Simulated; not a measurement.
# A test for a periodic distortion in a T-VS2 monolayer in a cell of 4 units, part 4 of 4

Aim: test whether a periodic distortion survives relaxation in a T-VS2 monolayer in a cell of 4 units, and see what it does to the bands.

DFT, PBEsol, plane-wave PAW, default files, scalar-relativistic.

So far, work function, upper face (eV): step 2 (the plain sheet) 5.64; step 3 (relaxation) 5.60; step 4 (unfolding onto the small cell) 5.63.

**5. Other settings**

This step: DFT, PBEsol, plane-wave PAW, default files, scalar-relativistic; changed: basis.ecutwfc = "500 eV", scf.occupations.method = "methfessel_paxton", scf.occupations.width = 0.05.

Some settings are changed to see whether the read-outs move.

Input file input.yaml:

```yaml
crystal:
  lattice:
    - [6.539330456, 0.0, 0.0]
    - [-3.269665228, 5.663226298, 0.0]
    - [0.0, 0.0, 17.8404779263]
  atoms:
    - { symbol: S, position: [0.1664422452, 0.335268468, 0.578489093] }
    - { symbol: S, position: [0.6665077203, 0.8353019131, 0.5784787852] }
    - { symbol: S, position: [0.6664102965, 0.3352574785, 0.5785171934] }
    - { symbol: S, position: [0.1664628492, 0.8352259009, 0.5785003964] }
    - { symbol: V, position: [-0.0001978574, 0.5019288539, 0.4992922776], spin: 2.0 }
    - { symbol: V, position: [0.4998097739, 0.0019668166, 0.4992917638], spin: 2.0 }
    - { symbol: V, position: [0.4997656204, 0.501835025, 0.4992906316], spin: 2.0 }
    - { symbol: V, position: [-0.000187264, 0.001973495, 0.4992946648], spin: 2.0 }
    - { symbol: S, position: [0.8331431565, 0.6686351204, 0.4200854053] }
    - { symbol: S, position: [0.3331950542, 0.1686325393, 0.420069443] }
    - { symbol: S, position: [0.8331395127, 0.1685552599, 0.4200893797] }
    - { symbol: S, position: [0.3330686925, 0.6685812792, 0.4201125962] }
magnetization:
  spin_polarized: true
kpoints:
  mp_grid: { grid: [12, 12, 1] }
scf:
  occupations: { method: methfessel_paxton, width: 0.05 }
  n_extra_bands: 11
hamiltonian:
  xc: pbesol
  pseudopotentials: { kind: paw }
output:
  forces: true
  write_potential: true
  volumetric_format: []
  dos:
    projected: true
    de: 0.05
    e_range: [-30, 12]
    method: { smearing: { sigma: 0.15, scheme: gaussian } }
basis:
  ecutwfc: "500 eV"
```

The run is started by

```sh
$ dft run input.yaml --threads 8 --pin off --max-ram 14336MiB --backend cpu --events-out ev --progress --plain --runs-dir out
```

Numbers of over 12 decimals in the logs are rounded to 6 here.

Output:

```text
[...]
Crystal: 12 atoms, lattice volume = 660.699 Å³
Basis set: ecut = 500 eV, 16715 PW (Γ), exchange–correlation on 96×96×270 points (8 copies of the dense FFT grid, shifted against one another)
Bands: 61, of which v1, the nominal top of the filled ones, is band 50 counted from 1 (49 counted from 0)
Symmetry: 1 space group operations
[...]
k-points: 74 of 144 (time reversal used)
[...]
Starting moments: Σ|m| = 8 μB on 4 of 12 sites
[...]
SCF iter   1: F=—  HF=-18636.454005 eV  |F-HF|=—  |Δ(HF+E_count)|=         —  Δρ=4.26e-2 (↑4.26e-2 ↓1.76e-2)  dr2=1.11e1  dr2_m=4.14e0  M=2.521 μB ∫|m|=3.663 μB  β_m=0.30  ethr=3.10e-3  ⟨swp⟩=7.4  Hψ=39522  notcnv=0
[...]
SCF iter   8: F=—  HF=-18630.950877 eV  |F-HF|=—  |Δ(HF+E_count)|=         —  Δρ=2.09e-4 (↑2.09e-4 ↓1.98e-4)  dr2=1.14e-5  dr2_m=2.48e-4  M=2.453 μB ∫|m|=3.115 μB  β_m=0.87  ethr=7.86e-9  ⟨swp⟩=3.4  Hψ=20756  notcnv=0  defer=369
[...]
iteration 8: the input's own smearing fills from here on; a Gaussian of 0.05 eV has filled iterations ahead of it
SCF iter   9: F=—  HF=-18630.951011 eV  |F-HF|=—  |Δ(HF+E_count)|=   1.35e-4  S|Δr|=    0.00e0  Δρ=1.69e-4 (↑1.69e-4 ↓1.53e-4)  dr2=4.20e-6  dr2_m=1.56e-4  M=2.478 μB ∫|m|=3.142 μB  β_m=0.36  ethr=7.86e-9  ⟨swp⟩=2.3  Hψ=16475  notcnv=0  defer=369
[...]
SCF iter  15: F=-18630.951204 eV  HF=-18630.951204 eV  |F-HF|=1.06e-10  |Δ(HF+E_count)|=   6.97e-8  S|Δr|=    0.00e0  Δρ=6.07e-7 (↑5.11e-7 ↓6.07e-7)  dr2=2.25e-9  dr2_m=1.60e-9  M=2.531 μB ∫|m|=3.226 μB  ethr=3.35e-12  ⟨swp⟩=9.0  Hψ=58520  notcnv=0
SCF 1 converged in 15 iterations: F = -18630.951204 eV  dr2 = 2.25e-9
[...]
this state was not tested for a lower state beside it, because cold or Methfessel-Paxton smearing, or corrected tetrahedra, fill the levels in a way that the test cannot read (fill_not_monotonic; see scf.lower_state_search)
SCF converged after 15 iterations
Magnetization: 2.5307 μB (51.2653 up, 48.7347 down)
Absolute magnetization: 3.2249 μB (∫|ρ↑−ρ↓|, with the PAW one-centre terms)
[...]
Per-site moments (μB) at R_I (Å): [(-0.026328, 0.972568), (-0.026366, 0.972541), (-0.026381, 0.972574), (-0.026381, 0.972632), (0.568937, 0.972450), (0.569013, 0.972662), (0.569068, 0.972513), (0.568896, 0.972541), (-0.026393, 0.972715), (-0.026360, 0.972513), (-0.026349, 0.972541), (-0.026337, 0.972450)]
Free energy (F): -18630.951204 eV
[...]
Internal energy: -18630.951410 eV  (E = F + TS)
E sigma→0 (E₀):  -18630.951255 eV
Entropy (-TS):   0.000207 eV (0.017 meV/atom)
Fermi energy:    -1.039747 eV
Step filling:    the computed levels leave a gap of 0.0000 eV = 0.0 smearing widths at the electron count; against every level under it full and every level over it empty, smearing changes F+E_penalty+E_count by -0.051 meV and its σ→0 estimate by -0.103 meV
[...]
--- Forces (eV/Å), atoms counted from 1 ---
  atom   1  S      0.00113018    -0.00007876     0.00630549
  atom   2  S     -0.00043191    -0.00121782     0.00552362
  atom   3  S      0.00121702     0.00009807     0.00114524
  atom   4  S     -0.00068854     0.00133070     0.00286355
  atom   5  V     -0.00227504     0.00043421     0.00014505
  atom   6  V     -0.00044689     0.00011899     0.00174399
  atom   7  V      0.00134591     0.00181380    -0.00039472
  atom   8  V      0.00104912    -0.00197806    -0.00094720
  atom   9  S      0.00012838    -0.00158395    -0.00235696
  atom  10  S     -0.00129517    -0.00086147    -0.00212638
  atom  11  S     -0.00134462     0.00149056    -0.00461186
  atom  12  S      0.00161183     0.00043331    -0.00729032
  max |Σ_I F_I| component: 5.01e-7 eV/Å
--- Band table (eV; the first three rows and the last of 148) ---
  k-point 0 ↑: bands = [... 46 lower, -1.8804, -1.8804, -1.8803, -1.5745, -1.5745, -0.9367, -0.8245, -0.8244, ... 7 higher]
  k-point 1 ↑: bands = [... 46 lower, -1.8688, -1.7323, -1.7317, -1.6962, -1.6651, -1.0829, -0.7454, -0.6689, ... 7 higher]
  k-point 2 ↑: bands = [... 46 lower, -2.0535, -1.8617, -1.8379, -1.4890, -1.4885, -1.2005, -0.5849, -0.5676, ... 7 higher]
  k-point 73 ↓: bands = [... 46 lower, -2.3466, -2.3454, -1.0382, -1.0381, -0.3093, -0.3089, 0.0814, 0.0814, ... 7 higher]
```

The job ended after 3.6 min (8 threads of Arm Neoverse V2, shared host; peak memory 5.6 GiB; 29 min of CPU time).

Numbers from this step:

| Property | Result |
| --- | --- |
| free energy | -18630.9512 eV |
| energy at zero smearing | -18630.9513 eV |
| Fermi energy | -1.040 eV |
| magnetization | 2.531 μB |
| absolute magnetization | 3.225 μB |
| share of occupied states in no projected shell | 0.0114 of the occupied states in the window |
| DOS at the Fermi level | 6.476 states/eV/cell |
| work function, upper face | 5.629 eV |
| work function, lower face | 5.629 eV |

The DOS has structure finer than the step of the table below, so its rows give means over 1 eV, whole bins alone (the curve runs from -16.1 to 1.73 eV). Peaks (eV: height): total -12.3: 20.7, -4.7: 19.1, -3.1: 20.9, 0.6: 17.8; S 3p -4.7: 15.0, -3.2: 12.5, -2.3: 8.73, -1.6: 8.37; V 3d -12.3: 1.69, -4.7: 3.02, -3.1: 7.91, 0.9: 12.6; S 3s -12.3: 18.3; V 4s -14.0: 0.829, -5.1: 0.349, 0.8: 0.175, 1.5: 0.157.

* holds the states left over by the projection beside any projected weight of its own. The DOS by E, zero at the Fermi level; means over each step; values in states/eV/cell:

| E (eV) | total | S 3p | V 3d | S 3s | V 4s | V 4p* |
| --- | --- | --- | --- | --- | --- | --- |
| -15 | 7.5e-4 | 0 | 0 | 4.3e-4 | 3.1e-4 | 0 |
| -14 | 1.65 | 0.0517 | 0.00232 | 1.01 | 0.578 | 0.00494 |
| -13 | 5.75 | 0.189 | 0.192 | 4.73 | 0.594 | 0.0356 |
| -12 | 8.60 | 0.142 | 0.670 | 7.61 | 0.114 | 0.0422 |
| -11 | 0 | 0 | 0 | 0 | 0 | 0 |
| -10 | 0 | 0 | 0 | 0 | 0 | 0 |
| -9 | 0 | 0 | 0 | 0 | 0 | 0 |
| -8 | 0 | 0 | 0 | 0 | 0 | 0 |
| -7 | 0 | 0 | 0 | 0 | 0 | 0 |
| -6 | 1.46 | 1.02 | 0.267 | 0.0225 | 0.132 | 0.0172 |
| -5 | 9.64 | 7.19 | 1.71 | 0.256 | 0.294 | 0.200 |
| -4 | 8.14 | 5.63 | 1.93 | 0.244 | 0.176 | 0.158 |
| -3 | 14.6 | 9.09 | 4.91 | 0.310 | 0.0788 | 0.223 |
| -2 | 9.54 | 7.50 | 1.58 | 0.216 | 0.0453 | 0.196 |
| -1 | 5.27 | 3.57 | 1.55 | 0.0495 | 0.0111 | 0.0964 |
| 0 | 7.54 | 1.61 | 5.68 | 0.0643 | 0.0370 | 0.148 |
| 1 | 14.4 | 3.25 | 10.8 | 0.0187 | 0.101 | 0.141 |

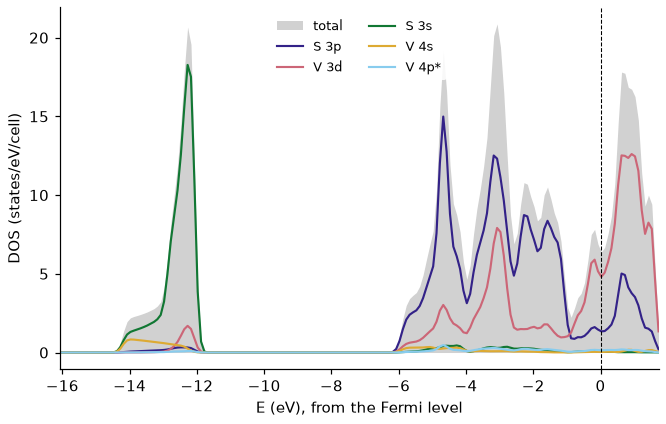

DOS, plotted against E.

Maxima picked by a test of local sharpness, so broad peaks and shoulders can be missing; peaks within 0.45 eV of a curve's cut are left out. Valence peaks, by row:

| photon energy (eV) | binding energy (eV) | height (% of the maximum within 13 eV) | main shell | its share (%) |
| --- | --- | --- | --- | --- |
| 21.2 | 4.6 | 58.67 | S 3p | 62.94 |
| 21.2 | 3.1 | 100 | V 3d | 56.26 |
| 21.2 | 0.25 | 56.54 | V 3d | 87.29 |
| 40.8 | 12.35 | 17.27 | S 3s | 53.53 |
| 40.8 | 4.6 | 44.57 | V 3d | 74.73 |
| 40.8 | 3.05 | 100 | V 3d | 86.99 |
| 40.8 | 0.25 | 78.22 | V 3d | 97.14 |
| 100 | 12.35 | 22.34 | S 3s | 69.38 |
| 100 | 4.6 | 52.65 | V 3d | 50.84 |
| 100 | 3.05 | 100 | V 3d | 69.91 |
| 100 | 0.25 | 66.18 | V 3d | 92.29 |
| 1487 | 12.4 | 100 | S 3s | 96.74 |
| 1487 | 4.6 | 50.81 | S 3p | 75.78 |
| 1487 | 3.1 | 65.43 | S 3p | 69.58 |
| 1487 | 2.2 | 46.01 | S 3p | 78.67 |
| 1487 | 0.25 | 21.79 | V 3d | 57.07 |
| 8048 | 12.4 | 100 | S 3s | 98.02 |
| 8048 | 4.6 | 16.94 | S 3p | 55.16 |
| 8048 | 3.1 | 17.78 | S 3p | 62.12 |
| 8048 | 0.25 | 4.523 | S 3p | 39.96 |

Spectra as before, but with a recipe of its own (widths, and in some runs the light), which changes peak heights and what is resolved: Gaussian 0.35 eV, Lorentzian 0.05 eV plus 0.08 times the binding energy, unpolarised light, analyser at 45°, emission 30° from the normal, Fermi edge at 77 K; some photon energies differ too.

Side by side:

| quantity | this run | base run | difference |
| --- | --- | --- | --- |
| work function, upper face (eV) | 5.6291 | 5.6303 | -0.00120 |
| work function, lower face (eV) | 5.6291 | 5.6303 | -0.00120 |
| DOS at the Fermi level (states/eV/cell) | 6.4764 | 6.63 | -0.154 |

The work function move by 0.00 eV at most against the base run, so this change doesn't matter for them.

**6. Results**

```
least gap of the main run, on its meshes and path                                                       : under 0.05 eV or none
weight of the stored levels near the edges (6 eV each way at most) held by levels of under half a state : 2 %, in 1.4 levels a point
work function, upper face                                                                               : 5.63 eV
strongest listed peak within 13 eV of the zero, at 1486.7 eV                                            : 12.4 eV binding, mostly S 3s
strongest listed peak within 13 eV of the zero, at 21.2 eV                                              : 3.1 eV binding, mostly S 3p
V 3d centre of the filled part                                                                          : -3.16 eV (3.8 states an atom)
DOS at the Fermi level, a formula unit's cell                                                           : 1.66 against 1.51 states/eV in the plain cell (other meshes)
```

In a T-VS2 monolayer in a cell of 4 units, 91 % of the unfolded weight of the stored levels near the edges (6 eV each way at most) lies in levels of weight 0.8 or more, which follow one band of the small cell, and 2 % in levels under 0.5 (counting the strongest levels, 40 or so a point); close or degenerate levels can share a band's weight without a visible splitting, and the cell has no clear gap on its mesh. The gain in energy isn't known, since no plain cell was relaxed on a matching mesh. After relaxation the atoms stand up to 0.00 Å off the plain lattice's sites, so the start's displacements died away: from this one start no distortion of this period was found. At 21.2 eV the valence spectrum has its highest listed peaks within 10.8 eV at 0.2 eV (V 3d), 3.1 eV (S 3p) and 4.6 eV (S 3p). At 1486.7 eV the valence spectrum has its highest listed peaks within 13 eV at 3.1 eV (S 3p), 4.6 eV (S 3p) and 12.4 eV (S 3s). The shell named is the one with most of the intensity, cross sections included, not always the one with most states there. In the main run, from 1486.7 eV towards hard X-rays the S 3s share grows by 23 points, as its cross section falls more slowly with photon energy than those of the shells it gains on. The state is magnetic, reached from one typed start. The structure comes from a computed Materials Project entry, not from a measurement. Point labels of the unfolded spectra are those of the small cell's ideal zone; band tables of other cells use their own zones, and a strained cell shifts the points a little. In an ordered cell, fractional weights come from the new period, which folds the small cell's bands onto each other and mixes them.

[Logs are printed without paths, hosts, clocks, repeated set-up lines and the standing remarks that a program may print on its own settings, such as how far it seeks lower states.]

[Hosts, paths, dates, database ids (printed as entryN), source tags and the programs' standing remarks are cut or masked in the printed files.]

[Maps of the electrostatic potential energy from the program leave out the sawtooth potential of an applied field or a dipole correction, so their vacuum need not be flat; work functions include it.]
